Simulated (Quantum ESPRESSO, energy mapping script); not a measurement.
# NaFeO2: exchange against volume, a fit and a prediction

How does exchange in NaFeO2 follow volume? One row of the series is withheld as a test of the fit.

Program: Quantum ESPRESSO 7.5. Level of theory: PBE with U = 4.5 eV on Fe d, ortho-atomic projectors; plane waves, U on orthogonalised atomic orbitals unless named otherwise, collinear spin, no spin–orbit coupling. Results are calculated unless marked as measured.

The database entry behind the starting cell differs from later determinations by our own check (an axis about 1.0 % short against later determinations), so it need not match the best structure at ambient conditions.

### Step 1. Set-up

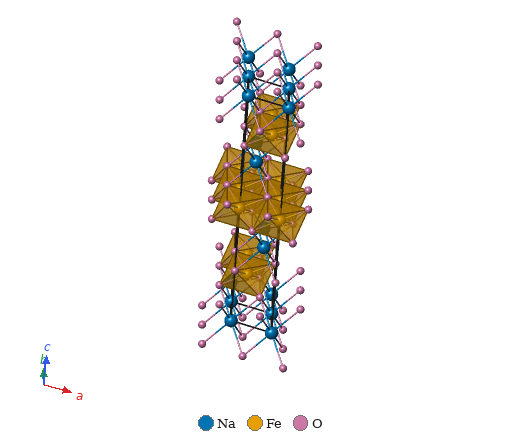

The cell as given, slightly off an axis (sodium blue, iron orange, oxygen pink). 1×2×1 cells are drawn. This picture shows the conventional cell, with its axes. Some periodic images of atoms are drawn too.

The potential files are GBRV's for PBE; pw.x takes the functional from them. The tables below number the atoms in the order of the source structure, while pw.in lists the atoms with a U first.

### Step 2. One run of the series

pw.in

```
&control
  calculation = 'scf'
  prefix = 'pw'
  outdir = './tmp/'
  pseudo_dir = './pseudo/'
  verbosity = 'low'
/
&system
  ibrav = 0
  nat = 8
  ntyp = 4
  ecutwfc = 45
  ecutrho = 360
  nbnd = 50
  occupations = 'smearing'
  smearing = 'fd'
  degauss = 0.00367493
  nspin = 2
  starting_magnetization(1) = 0.2500
  starting_magnetization(2) = -0.2500
/
&electrons
  conv_thr = 2.0e-08
  electron_maxstep = 120
  mixing_beta = 0.3
  mixing_mode = 'plain'
/
ATOMIC_SPECIES
  Fe1 55.8450 Fe.upf
  Fe2 55.8450 Fe.upf
  Na 22.9898 Na.upf
  O 15.9990 O.upf
CELL_PARAMETERS angstrom
  -2.92531418 0.00000000 0.00000000
  0.00000000 5.06679278 0.00000000
  1.46265709 -0.84446546 -5.14698118
ATOMIC_POSITIONS crystal
  Fe1 0.25000000 0.75000000 0.50000000
  Fe2 0.75000000 0.25000000 0.50000000
  Na 0.00000000 0.00000000 0.00000000
  Na 0.50000000 0.50000000 0.00000000
  O 0.83300000 0.61100000 0.66600000
  O 0.33300000 0.11100000 0.66600000
  O 0.66700000 0.88900000 0.33400000
  O 0.16700000 0.38900000 0.33400000
K_POINTS automatic
  7 4 7 0 0 0
HUBBARD {ortho-atomic}
U Fe1-3d 4.5
U Fe2-3d 4.5
```

Started as:

```bash
$ OMP_NUM_THREADS=1 mpirun -n 4 pw.x -nk 4 -in pw.in > pw.out
```

What it wrote:

```text
Program PWSCF v.7.5 starts
[...]
unit-cell volume          =     514.8193 (a.u.)^3
     number of atoms/cell      =            8
[...]
number of electrons       =        74.00
     number of Kohn-Sham states=           50
     kinetic-energy cutoff     =      45.0000  Ry
     charge density cutoff     =     360.0000  Ry
     scf convergence threshold =      2.0E-08
[...]
xc contribution           =    -117.59838671 Ry
     ewald contribution        =    -490.07090216 Ry
     Hubbard energy            =       0.22655977 Ry
     total magnetization       =     0.00 Bohr mag/cell
     absolute magnetization    =     8.85 Bohr mag/cell
     convergence has been achieved in  12 iterations
=------------------------------------------------------------------------------=
   JOB DONE.
=------------------------------------------------------------------------------=
[key lines of the parts left out:]
!    total energy              =    -820.34895331 Ry
the Fermi energy is    12.2920 ev
```

Wall time 98 s (4 MPI ranks of Arm Neoverse V1, shared host); peak memory 0.91 GiB; 6.5 min of CPU time.

At each step 3 orders with opposed moments are measured from the parallel order and fitted to E = −Σ J e·e over ordered pairs of unit vectors. The series follows the Fe–Fe pairs, 2.92 Å apart in the run shown. The cell is scaled with its atoms, without relaxing.

### Step 3. The series

| volume / first volume | J (meV) | largest moment (μB) | J with one more shell (meV) |
| --- | --- | --- | --- |
| 0.91 | -16.5 | 3.88 | -16.5 |
| 0.94 | -14.5 | 3.90 | -14.4 |
| 0.955 | -13.6 | 3.91 | -13.6 |
| 0.97 | ? | ? | ? |
| 1 | -11.3 | 3.94 | -11.3 |
| 1.03 | -10.1 | 3.96 | -10.1 |
| 1.045 | -9.58 | 3.97 | -9.56 |
| 1.06 | -9.07 | 3.97 | -9.06 |
| 1.09 | -8.15 | 3.99 | -8.14 |

J comes from the fit that keeps an equation to spare; the last column shows the longer fit to the same energies.

Wanted: J at volume / first volume = 0.97.

### Step 4. The fit

Try a power law |J| ∝ V^b, a straight line of ln|J| against ln V: ln|J| = a + b ln V.

| x | y | x − x̄ | y − ȳ | fit |
| --- | --- | --- | --- | --- |
| -0.09431 | 2.803 | -0.0963 | 0.380 | 2.800 |
| -0.06188 | 2.674 | -0.0638 | 0.251 | 2.673 |
| -0.04604 | 2.610 | -0.0480 | 0.187 | 2.611 |
| 0 | 2.425 | -0.00197 | 0.00135 | 2.431 |
| 0.02956 | 2.313 | 0.0276 | -0.111 | 2.316 |
| 0.04402 | 2.260 | 0.0420 | -0.164 | 2.259 |
| 0.05827 | 2.205 | 0.0563 | -0.218 | 2.203 |
| 0.08618 | 2.098 | 0.0842 | -0.325 | 2.094 |

With x̄ = 0.001974 and ȳ = 2.423, least squares gives b = Σ(x − x̄)(y − ȳ)/Σ(x − x̄)² = -3.909 and a = ȳ − b x̄ = 2.431. At x = -0.03046 the line gives y = 2.550, so J = -12.8 meV.

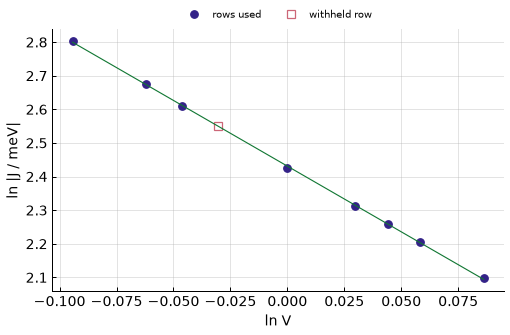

The straight-line fit, with the withheld step beside it.

### Step 5. Outcome

```
J predicted by the fit : -12.8 meV
J of the withheld step : -12.8 meV
```

What this shows: The fit predicts -12.8 meV and the withheld step gave -12.8 meV, a miss of 0.01 meV. The line holds the rows used within 1 % of the largest J. The exponent is -3.9; Bloch's rule for superexchange gives about −3.3. The orders cannot split some shells, so J is a sum: the value at 2.92 Å holds J(2.92) + J(5.07) + 2 J(7.74) and the value at 5.42 Å holds J(5.42) + 2 J(6.82). The series was picked because its coupling changes steadily.

[Logs and program files are shortened in this print: banners, set-up blocks, solver, clock and traceback lines can be left out without a mark of their own.]

[Logs are printed without paths, hosts, clocks, repeated set-up lines and the standing remarks that a program may print on its own settings, such as how far it seeks lower states.]

[Hosts, paths, dates, database ids (printed as entryN), source tags and the programs' standing remarks are cut or masked in the printed files.]

[Where a cell is said to come from a database of computed structures, the database is the Materials Project.]
